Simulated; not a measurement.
# Run report: C₃H₅GaO, molecular dynamics (part 1 of 2)

The run: molecular dynamics of C₃H₅GaO, SMILES OC#C[CH2][GaH2]. Method and program: RKS revPBE/6-31G*.

The geometry comes from this level: PBE0-D4/def2-TZVP. Figures and captions count atoms from 1; the log counts them from 0 in places.

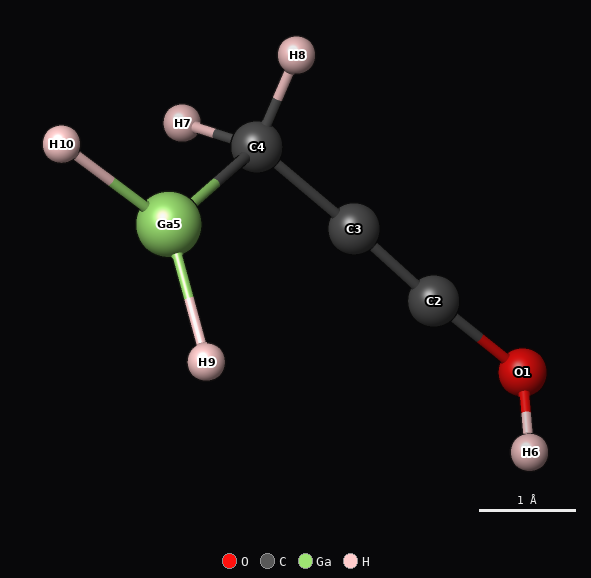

*The input geometry (ball-and-stick view, seen at a tilt; atoms are numbered from 1 in the order of the input). Sticks mark near contacts.*

Bond lengths as drawn: C–C 1.20 to 1.44 Å, C–Ga 1.99 Å, C–H 1.10 Å, C–O 1.31 Å, Ga–H 1.57 Å and H–O 0.96 Å.

Input file
```yaml
crystal:
  periodic: [false, false, false]
  atoms:
    - {symbol: O, position_ang: [-0.705000, -0.805696, 2.980904]}
    - {symbol: C, position_ang: [-0.413572, -0.702870, 1.709050]}
    - {symbol: C, position_ang: [-0.149580, -0.709543, 0.536876]}
    - {symbol: C, position_ang: [0.170267, -0.642915, -0.868891]}
    - {symbol: Ga, position_ang: [0.394586, 1.216115, -1.533973]}
    - {symbol: H, position_ang: [-0.757515, 0.071381, 3.377051]}
    - {symbol: H, position_ang: [-0.606882, -1.109507, -1.486024]}
    - {symbol: H, position_ang: [1.098362, -1.178473, -1.101510]}
    - {symbol: H, position_ang: [0.209697, 2.434706, -0.562880]}
    - {symbol: H, position_ang: [0.759616, 1.426783, -3.050593]}
basis:
  gaussian: {orbitals: "6-31G*"}
hamiltonian: {xc: {name: revPBE}}
md: {timestep: 0.5 fs, n_steps: 20, ensemble: nve, temperature: 500, initial_velocities: maxwell_boltzmann, seed: 777}
```

Machine: 4 threads of AMD EPYC, 15 GiB of memory available, shared host.

Run as:
```bash
dft run in.yaml --threads 4 --pin off --events-out ev --progress --plain --max-ram 10444MiB
```

Output
```
Functional definition: revPBE
  name "revPBE"
  cite "Zhang & Yang, Phys. Rev. Lett. 80, 890 (1998) doi:10.1103/PhysRevLett.80.890"
  cite "Perdew, Burke & Ernzerhof, Phys. Rev. Lett. 77, 3865 (1996) doi:10.1103/PhysRevLett.77.3865"
  parameter kappa = 1.245
  parameter beta = 0.06672455060314922
  exchange = pbe_x(kappa = kappa, mu = beta*pi^2/3)
  correlation = pbe_c(beta = beta)
1240 factors; their error is unknown
mean field evaluation 1: about -57592.1134 eV, gradient 6.6e1 eV
mean field evaluation 2: about -57541.5760 eV, gradient 1.3e2 eV
mean field evaluation 4: about -57600.8565 eV, gradient 1.6e1 eV
mean field evaluation 8: about -57601.5738 eV, gradient 4.8e-1 eV
mean field evaluation 16: about -57601.5286 eV, gradient 8.9e-5 eV
mean field -57601.52855411 eV, -2116.8171306453 hartree, gradient 4.2e-5 eV, S^2 0.000000; 0 other end points of the search recorded, 0 dependent functions left out
the calculation of the forces begins
reference -57601.52861244 eV, -2116.8171327887 hartree; 31, 31 occupied and 74, 74 virtual orbitals, 1240 factors
md step     0: t =     0.00 fs  T =   500.0 K  F+E_penalty+E_count = -57601.52855411 eV  E_kin = 0.517040 eV  conserved = -57601.01151412 eV  (28 SCF iters)
these checks for a lower state are left out or cut short: starts, cluster_reference, orbital_swaps, neighbouring_geometries, increment
1240 factors; their error is unknown
mean field -57601.50708124 eV, -2116.8163415317 hartree, gradient 1.2e-5 eV, S^2 0.000000; 0 other end points of the search recorded, 0 dependent functions left out
[... from here on the field's lines of each further geometry are left out, up to the last ...]
md step     1: t =     0.50 fs  T =   479.6 K  F+E_penalty+E_count = -57601.50708124 eV  E_kin = 0.495964 eV  conserved = -57601.01111724 eV  (32 SCF iters)
md step     2: t =     1.00 fs  T =   445.0 K  F+E_penalty+E_count = -57601.47059699 eV  E_kin = 0.460175 eV  conserved = -57601.01042159 eV  (32 SCF iters)
md step     3: t =     1.50 fs  T =   406.8 K  F+E_penalty+E_count = -57601.43031705 eV  E_kin = 0.420620 eV  conserved = -57601.00969705 eV  (32 SCF iters)
md step     4: t =     2.00 fs  T =   375.6 K  F+E_penalty+E_count = -57601.39766346 eV  E_kin = 0.388391 eV  conserved = -57601.00927206 eV  (32 SCF iters)
md step     5: t =     2.50 fs  T =   357.8 K  F+E_penalty+E_count = -57601.37928610 eV  E_kin = 0.369944 eV  conserved = -57601.00934236 eV  (32 SCF iters)
md step     6: t =     3.00 fs  T =   352.3 K  F+E_penalty+E_count = -57601.37417352 eV  E_kin = 0.364351 eV  conserved = -57601.00982249 eV  (32 SCF iters)
md step     7: t =     3.50 fs  T =   352.5 K  F+E_penalty+E_count = -57601.37494407 eV  E_kin = 0.364546 eV  conserved = -57601.01039772 eV  (32 SCF iters)
md step     8: t =     4.00 fs  T =   349.8 K  F+E_penalty+E_count = -57601.37252090 eV  E_kin = 0.361771 eV  conserved = -57601.01075037 eV  (32 SCF iters)
md step     9: t =     4.50 fs  T =   338.7 K  F+E_penalty+E_count = -57601.36095757 eV  E_kin = 0.350212 eV  conserved = -57601.01074525 eV  (32 SCF iters)
md step    10: t =     5.00 fs  T =   318.4 K  F+E_penalty+E_count = -57601.33966051 eV  E_kin = 0.329215 eV  conserved = -57601.01044599 eV  (32 SCF iters)
md step    11: t =     5.50 fs  T =   292.6 K  F+E_penalty+E_count = -57601.31262999 eV  E_kin = 0.302614 eV  conserved = -57601.01001572 eV  (32 SCF iters)
md step    12: t =     6.00 fs  T =   267.4 K  F+E_penalty+E_count = -57601.28608558 eV  E_kin = 0.276471 eV  conserved = -57601.00961418 eV  (32 SCF iters)
md step    13: t =     6.50 fs  T =   248.2 K  F+E_penalty+E_count = -57601.26601575 eV  E_kin = 0.256670 eV  conserved = -57601.00934538 eV  (32 SCF iters)
md step    14: t =     7.00 fs  T =   239.1 K  F+E_penalty+E_count = -57601.25651644 eV  E_kin = 0.247269 eV  conserved = -57601.00924708 eV  (32 SCF iters)
md step    15: t =     7.50 fs  T =   241.6 K  F+E_penalty+E_count = -57601.25913460 eV  E_kin = 0.249833 eV  conserved = -57601.00930123 eV  (33 SCF iters)
md step    16: t =     8.00 fs  T =   254.9 K  F+E_penalty+E_count = -57601.27308596 eV  E_kin = 0.263632 eV  conserved = -57601.00945441 eV  (32 SCF iters)
md step    17: t =     8.50 fs  T =   277.0 K  F+E_penalty+E_count = -57601.29605176 eV  E_kin = 0.286409 eV  conserved = -57601.00964228 eV  (29 SCF iters)
md step    18: t =     9.00 fs  T =   304.9 K  F+E_penalty+E_count = -57601.32513391 eV  E_kin = 0.315307 eV  conserved = -57601.00982724 eV  (32 SCF iters)
md step    19: t =     9.50 fs  T =   335.9 K  F+E_penalty+E_count = -57601.35741294 eV  E_kin = 0.347386 eV  conserved = -57601.01002718 eV  (32 SCF iters)
the calculation of the forces begins
reference -57601.38975396 eV, -2116.8120298338 hartree; 31, 31 occupied and 74, 74 virtual orbitals, 1240 factors
1240 factors; their error is unknown
mean field evaluation 192: about -57601.3897 eV, gradient 3.7e-2 eV
mean field -57601.38969503 eV, -2116.8120276681 hartree, gradient 1.4e-5 eV, S^2 0.000000; 1 other end points of the search recorded, 0 dependent functions left out
the calculation of the forces begins
reference -57601.38975396 eV, -2116.8120298338 hartree; 31, 31 occupied and 74, 74 virtual orbitals, 1240 factors
md step    20: t =    10.00 fs  T =   366.9 K  F+E_penalty+E_count = -57601.38969503 eV  E_kin = 0.379389 eV  conserved = -57601.01030583 eV  (30 SCF iters)
```

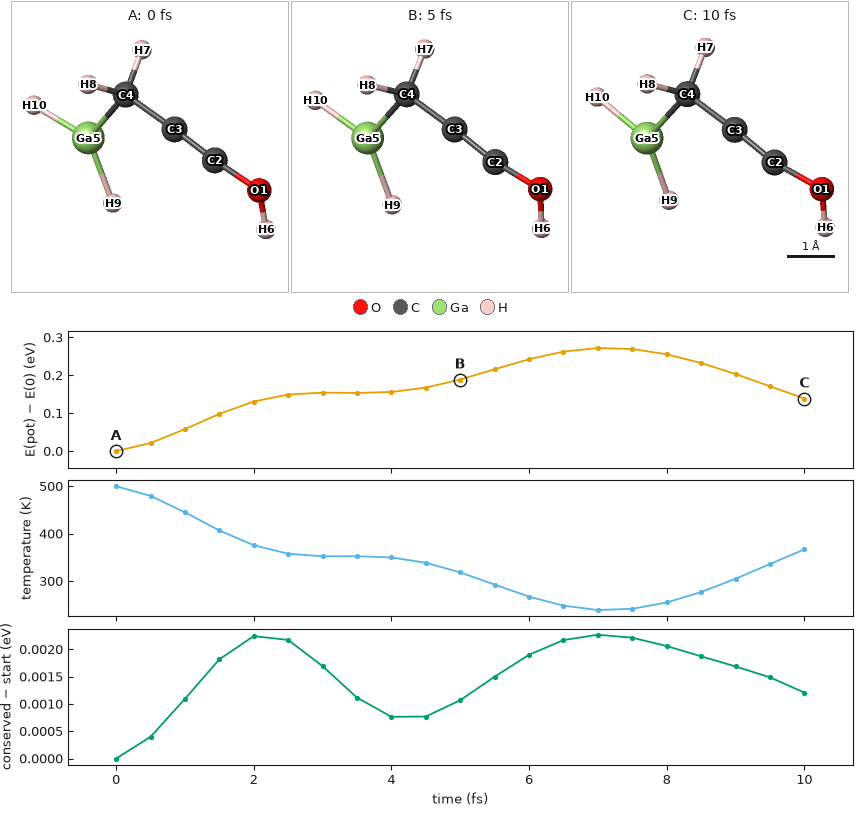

*Frames of the molecular dynamics (ball-and-stick, seen at a tilt) above the curves, on which the letters mark them.*

The trajectory kept here has 21 frames over 10 fs. The temperature starts at 500 K, ranges from 239 to 500 K and averages 286 K over the second half. The potential energy ends 0.139 eV above its first value. The conserved quantity stays within 0.0023 eV. After an unweighted best fit of the last frame on the first, the root-mean-square displacement is 0.11 Å, and H9 has moved furthest (0.27 Å).

```
Total energy: -57601.38975396 eV, -2116.8120298338 hartree
Atom 0 at    -0.738178    -0.861388     3.020307 Å, force     0.217125    -0.439234    -0.562049 eV/Å
Atom 1 at    -0.391252    -0.678347     1.744376 Å, force    -0.520003    -0.545370     1.552140 eV/Å
Atom 2 at    -0.136546    -0.732316     0.567477 Å, force     0.344103    -0.082583    -1.563316 eV/Å
Atom 3 at     0.139917    -0.670743    -0.843037 Å, force    -0.063798    -0.082746    -1.005606 eV/Å
Atom 4 at     0.406605     1.232675    -1.552743 Å, force    -0.705774     0.028129    -0.545966 eV/Å
Atom 5 at    -0.753022     0.040896     3.339831 Å, force    -0.209403     0.984274     1.092783 eV/Å
Atom 6 at    -0.694057    -1.150929    -1.475663 Å, force     0.879249     0.594874     0.529096 eV/Å
Atom 7 at     1.094285    -1.183015    -1.126069 Å, force    -0.340682    -0.017401     0.074002 eV/Å
Atom 8 at     0.096058     2.636751    -0.816921 Å, force     0.224496    -0.366867     0.121561 eV/Å
Atom 9 at     0.595671     1.350431    -3.165818 Å, force     0.174686    -0.073077     0.307356 eV/Å
Dipole moment:     0.067109     0.216146     0.108406 e Å
```

Trajectory as extended XYZ (Å, eV, eV/Å), 20 of the 21 frames kept, from step=0 to step=20
```
10
Properties=species:S:1:pos:R:3:forces:R:3 step=0 time_fs=0.0 energy=-57601.52855 temperature=500.0
O    -0.7050   -0.8057    2.9809   -0.2144  -0.9056   0.7841
C    -0.4136   -0.7029    1.7090   -0.2755   0.1651   1.2496
C    -0.1496   -0.7095    0.5369    0.4003  -0.0300  -1.7813
C     0.1703   -0.6429   -0.8689   -0.0091   0.0187   0.0450
Ga    0.3946    1.2161   -1.5340    0.0109   0.0693  -0.0392
H    -0.7575    0.0714    3.3771   -0.0416   0.7670   0.3265
H    -0.6069   -1.1095   -1.4860   -0.2732  -0.1623  -0.3031
H     1.0984   -1.1785   -1.1015    0.3638  -0.1883  -0.1600
H     0.2097    2.4347   -0.5629   -0.0253   0.2102   0.1408
H     0.7596    1.4268   -3.0506    0.0640   0.0559  -0.2625
10
Properties=species:S:1:pos:R:3:forces:R:3 step=1 time_fs=0.5 energy=-57601.50708 temperature=479.6
O    -0.7062   -0.8090    2.9804   -0.2401  -1.0494   0.8767
C    -0.4130   -0.7010    1.7137   -0.1497   0.0718   0.6532
C    -0.1491   -0.7107    0.5390    0.3470  -0.0220  -1.5087
C     0.1677   -0.6454   -0.8683    0.2993   0.4572   0.4869
Ga    0.3953    1.2168   -1.5349   -0.0500   0.1661   0.0116
H    -0.7529    0.0707    3.3576   -0.0840   0.9997   0.5652
H    -0.5980   -1.1039   -1.4700   -0.7581  -0.4438  -0.7046
H     1.0925   -1.1732   -1.0992    0.5584  -0.3036  -0.2069
H     0.2004    2.4554   -0.5712    0.0073   0.0724   0.0540
H     0.7494    1.4228   -3.0579    0.0698   0.0518  -0.2275
10
Properties=species:S:1:pos:R:3:forces:R:3 step=2 time_fs=1.0 energy=-57601.47060 temperature=445.0
O    -0.7074   -0.8125    2.9801   -0.2762  -1.0552   1.0401
C    -0.4125   -0.6991    1.7185   -0.0139  -0.0217   0.0135
C    -0.1486   -0.7118    0.5408    0.2835  -0.0144  -1.1900
C     0.1651   -0.6478   -0.8675    0.6346   0.8633   0.8959
Ga    0.3960    1.2174   -1.5358   -0.1103   0.2635   0.0490
H    -0.7484    0.0724    3.3395   -0.1177   1.0930   0.7370
H    -0.5909   -1.0993   -1.4558   -1.2258  -0.7150  -1.0879
H     1.0879   -1.1686   -1.0975    0.7112  -0.3959  -0.2452
H     0.1911    2.4763   -0.5794    0.0407  -0.0643  -0.0282
H     0.7394    1.4189   -3.0658    0.0739   0.0467  -0.1842
10
Properties=species:S:1:pos:R:3:forces:R:3 step=3 time_fs=1.5 energy=-57601.43032 temperature=406.8
O    -0.7086   -0.8161    2.9800   -0.3197  -0.8973   1.2687
C    -0.4120   -0.6972    1.7233    0.1243  -0.1128  -0.6350
C    -0.1480   -0.7129    0.5424    0.2152  -0.0072  -0.8494
C     0.1627   -0.6500   -0.8666    0.9411   1.1860   1.2134
Ga    0.3967    1.2181   -1.5367   -0.1693   0.3570   0.0717
H    -0.7443    0.0767    3.3231   -0.1432   1.0190   0.8355
H    -0.5867   -1.0964   -1.4441   -1.6026  -0.9331  -1.3967
H     1.0851   -1.1650   -1.0963    0.8037  -0.4568  -0.2709
H     0.1818    2.4971   -0.5877    0.0739  -0.1956  -0.1030
H     0.7296    1.4151   -3.0741    0.0766   0.0407  -0.1343
10
Properties=species:S:1:pos:R:3:forces:R:3 step=4 time_fs=2.0 energy=-57601.39766 temperature=375.6
O    -0.7100   -0.8198    2.9800   -0.3654  -0.5856   1.5404
C    -0.4114   -0.6953    1.7279    0.2570  -0.1994  -1.2574
C    -0.1474   -0.7140    0.5438    0.1470  -0.0009  -0.5102
C     0.1605   -0.6519   -0.8655    1.1559   1.3768   1.3831
Ga    0.3974    1.2188   -1.5377   -0.2264   0.4434   0.0796
H    -0.7405    0.0835    3.3088   -0.1625   0.7856   0.8695
H    -0.5864   -1.0957   -1.4357   -1.8138  -1.0546  -1.5759
H     1.0842   -1.1625   -1.0958    0.8240  -0.4810  -0.2815
H     0.1728    2.5173   -0.5963    0.1059  -0.3181  -0.1683
H     0.7200    1.4114   -3.0828    0.0784   0.0339  -0.0792
```

Timing: the run behind this (10 atoms in its input) took 10 s (wall time) on 4 threads of AMD EPYC 9R45. The machine was shared with other jobs. The program was a development build.
